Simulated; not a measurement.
# AlN (P6_3mc): Ca_Al, q = 0, part 3 of 3

One charge state (0) of a substitutional impurity in AlN (P6_3mc), run in a cell of 72 host atoms with 1 Al taken out and 1 Ca put in.

Plane-wave PAW DFT, r2SCAN and HSE06; relaxation and single points of a defect supercell.

So far: The structure; Relaxing the atoms, r2SCAN; Geometry, HSE06; Single point on the relaxed structure.

## 4. Single point on the relaxed structure (continued)

Level of this step: plane-wave PAW DFT, HSE06; single point of a supercell; PAW set soft_1.

From eigenstates.tsv, first k-point; energies on the run's zero. The participation number counts the atoms that a state is spread over, of 72; bands count from 0.

```tsv
spin	band	energy (eV)	occupation	participation	largest share on	share
down	141	5.941	1.00	33.4	N11	0.07
down	142	5.975	1.00	40.7	N43	0.07
down	143	6.067	1.00	36.1	N11	0.07
down	144	6.331	1.00	11.5	N43	0.23
down	145	6.403	1.00	9.2	N40	0.25
down	146	6.676	1.00	8.5	N43	0.22
down	147	8.089	0.00	2.9	N35	0.57
down	148	12.903	0.00	35.8	Ca34	0.11
down	149	13.004	0.00	50.9	Ca34	0.06
down	150	13.170	0.00	58.5	Ca34	0.05
down	151	13.215	0.00	60.0	Ca34	0.05
up	142	5.934	1.00	42.7	N11	0.05
up	143	5.977	1.00	37.4	N43	0.08
up	144	6.058	1.00	38.8	N11	0.06
up	145	6.320	1.00	10.0	N43	0.23
up	146	6.381	1.00	10.8	N11	0.23
up	147	6.577	1.00	8.9	N40	0.21
up	148	12.892	0.00	33.9	Ca34	0.12
up	149	12.992	0.00	48.8	Ca34	0.06
up	150	13.160	0.00	58.0	Ca34	0.05
up	151	13.201	0.00	60.5	Ca34	0.04
up	152	13.268	0.00	64.1	Ca34	0.03
```

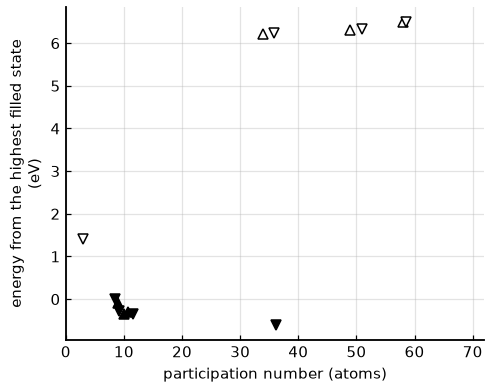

States next to the filling edge at the first k-point: energy against spread. Filled marks are occupied, open marks empty; triangles up and down are the spins.

Under HSE06 at one point at (¼, ¼, ¼), the highest filled state is spin down, spread over 9 of 72 atoms, and the lowest empty one, 1.41 eV above it, is spin down, spread over 3 of 72 atoms.

Valence electrons by atom (Löwdin), nearest atoms first, with the excess over far atoms of the same element, which can also hold differences between inequivalent host sites (the log counts sites from 0):

```tsv
atom	distance from the centre (Å)	electrons	excess
Ca34	0.13	8.164	-
N11	2.14	6.174	0.124
N43	2.14	6.174	0.124
N40	2.14	6.164	0.114
N35	2.31	5.839	-0.211
N36	3.02	6.039	-0.011
Al13	3.11	1.914	0.032
Al45	3.12	1.914	0.032
```

The largest moments in the atoms' spheres: N35 0.53, N27 0.06, N59 0.06, Ca34 0.03, N11 0.03, N43 0.03 μB.

Isotropic hyperfine couplings from the contact spin densities (Fermi contact term with core polarisation, no dipolar part), the largest:

```tsv
atom	isotope	distance from the centre (Å)	contact spin density (e/Å³)	A (MHz)
Al58	27Al	3.20	-0.178	-30.8
Al26	27Al	3.20	-0.178	-30.7
N35	14N	2.31	0.501	24.0
Al33	27Al	3.22	-0.118	-20.4
Ca34	43Ca	0.13	0.289	-12.9
Al42	27Al	3.12	-0.0291	-5.0
Al10	27Al	3.12	-0.0244	-4.2
N59	14N	4.77	0.0677	3.2
N27	14N	4.77	0.0674	3.2
Al50	27Al	5.38	-0.0151	-2.6
```

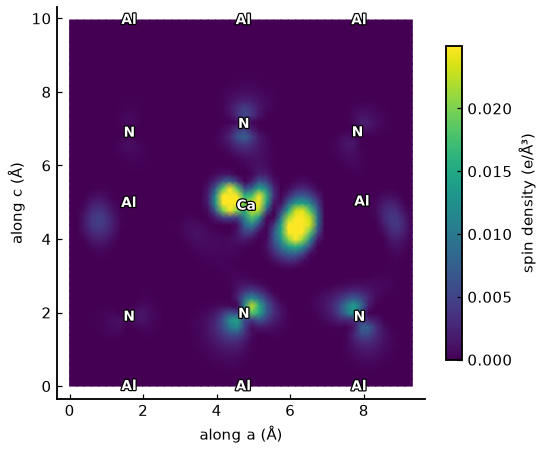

Spin density in the ac plane at fractional y = 0.556, through the centre, with atoms of Al and N and Ca within 0.45 Å of it.

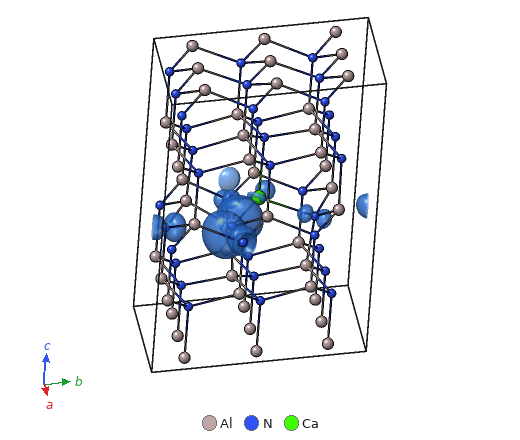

Surface of spin density = 0.026 e/Å³, which holds about 70 % of the integral of its size.

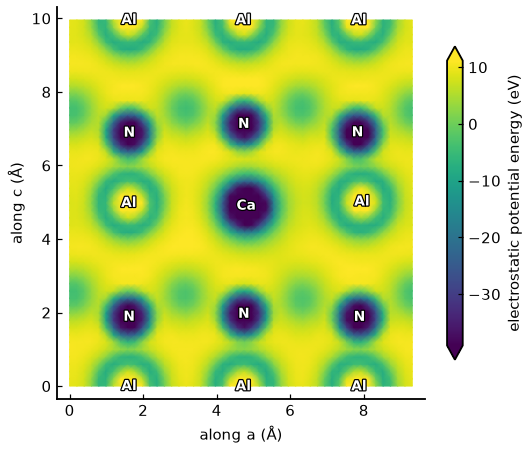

Electrostatic potential energy in the ac plane at fractional y = 0.556, through the centre, with atoms of Al and N and Ca within 0.45 Å of it. With pseudopotentials it is smooth inside the atoms' cores, unlike the true potential.

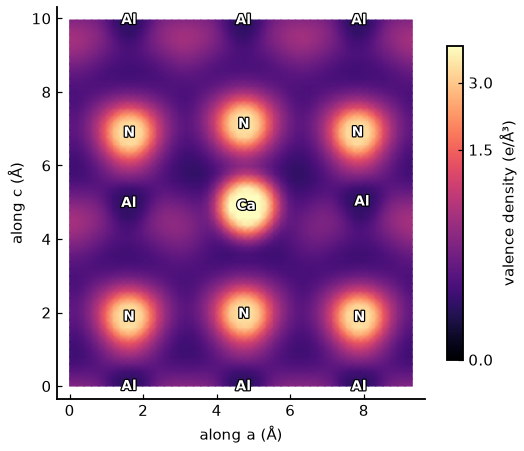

Valence density in the ac plane at fractional y = 0.556, through the centre, with atoms of Al and N and Ca within 0.45 Å of it. It is the smooth field of the valence electrons, not physical close to the nuclei. The colour scale is stretched toward low values.

## 5. Results

| Quantity | Value |
| --- | --- |
| charge | 0 |
| total moment | 1.00 μB, locked in the input |
| energy gained in the first finished relaxation of this state as set up | 5.32 eV, from the randomly displaced start |
| largest displacement from the ideal sites (HSE06) | 0.42 Å, counted against the far atoms |
| neighbours of Ca34 (HSE06) | N 2.17, N 2.17, N 2.19, N 2.23, N 2.94, Al 3.09, Al 3.09, Al 3.10, Al 3.12, Al 3.12, Al 3.14, Al 3.14 Å |
| move of Ca34 off its site | 0.13 Å |
| highest filled state at the first k-point | spin down, spread over 9 of 72 atoms |
| lowest empty state at the first k-point | 1.41 eV above it, spin down, spread over 3 of 72 atoms |
| largest moment in an atom's sphere | 0.53 μB on N35, 2.3 Å from the centre |
| largest contact hyperfine coupling | -31 MHz (27Al, Al58) |

In words: At charge 0 the cell relaxes by 5.32 eV from its start (a figure that depends in part on that start) in its first finished relaxation; after the last one (HSE06) atoms stand up to 0.42 Å from the ideal sites; at the first k-point the highest filled state is spread over 9 of 72 atoms and the lowest empty one lies 1.41 eV above it. The energy fell by 5.321 eV from the randomly displaced start; against the sites as typed, N35 ends farthest off, by 0.39 Å, once the mean shift is taken out. Under HSE06, from the first step to the last the energy fell by 0.033 eV, and the largest move was 0.038 Å (Al33). Keep in mind: one k-point off the zone centre stands for the whole zone.

Wall times in the study that this comes from, which may hold more runs than are used here, on shared hosts:

| run | level | formula | atoms | charge | k-mesh | cutoff | hardware | runs | wall time |
| --- | --- | --- | --- | --- | --- | --- | --- | --- | --- |
| relaxation of atoms | r2SCAN | CaAl35N36 | 72 | -1 to +1 | 1×1×1 | 500 eV | 8 threads of Arm Neoverse V1 | 2 | 61 s to 2.2 min each |
| relaxation of atoms | r2SCAN, spin-polarised | CaAl35N36 | 72 | 0 to +1 | 1×1×1 | 500 eV | 8 threads of Arm Neoverse V1 | 2 | 4.4 to 4.6 min each |
| write-host-input (post-processing) | – | AlN | 4 | 0 | – | – | 8 threads of Arm Neoverse V1 | 3 | 0.48 to 1.8 s each |
| relaxation of atoms | r2SCAN | AlN | 8 | 0 | 3×3×1 | 500 eV | 8 threads of Arm Neoverse V1 | 1 | 1.9 s |
| relaxation of atoms | HSE06 | CaAl35N36 | 72 | -1 to +1 | 1×1×1 | 420 eV | 8 threads of Arm Neoverse V1 | 2 | 92 s to 11 min each |
| relaxation of atoms | HSE06, spin-polarised | CaAl35N36 | 72 | 0 to +1 | 1×1×1 | 420 eV | 8 threads of Arm Neoverse V1 | 2 | 13 to 23 min each |
| relaxation of atoms | HSE06 | AlN | 36 | 0 | 1×1×2 | 420 eV | 8 threads of Arm Neoverse V1 | 1 | 42 s |
| SCF, from a saved state | HSE06 | CaAl35N36 | 72 | -1 to +1 | 1×1×1 | 420 eV | 8 threads of Arm Neoverse V1 | 2 | 75 to 77 s each |
| SCF and fields at the nuclei, from a saved state | HSE06, spin-polarised | CaAl35N36 | 72 | 0 to +1 | 1×1×1 | 420 eV | 8 threads of Arm Neoverse V1 | 2 | 3 to 3.1 min each |
| SCF | HSE06 | AlN | 36 | 0 | 1×1×1 to 1×1×2 | 420 eV | 8 threads of Arm Neoverse V1 | 2 | 6.7 to 24 s each |
| cell relaxation | r2SCAN | AlN | 4 | 0 | 10×10×6 | 500 eV | 4 threads of Arm Neoverse V1 | 1 | 6.7 s |
| DFPT phonons | PBEsol | AlN | 4 | 0 | 9×9×5 | 420 eV | 4 threads of Arm Neoverse V1 | 1 | 24 s |
| relaxation of atoms | r2SCAN | AlN | 72 | 0 | 1×1×1 | 500 eV | 8 threads of Arm Neoverse V2 | 1 | 19 s |

Each time is that of one step. Some steps read the files of earlier runs, which need not all be listed here.

[Logs are printed without paths, hosts, clocks, repeated set-up lines and the standing remarks that a program may print on its own settings, such as how far it seeks lower states.]

[Hosts, paths, dates, database ids (printed as entryN), source tags and the programs' standing remarks are cut or masked in the printed files.]

[A defect's name tells the site on which it was built; relaxed atoms can leave that site.]

[For some hosts the program warned that the k-mesh of the response run may be too coarse for force constants and the static dielectric constant; such warnings are not shown here.]
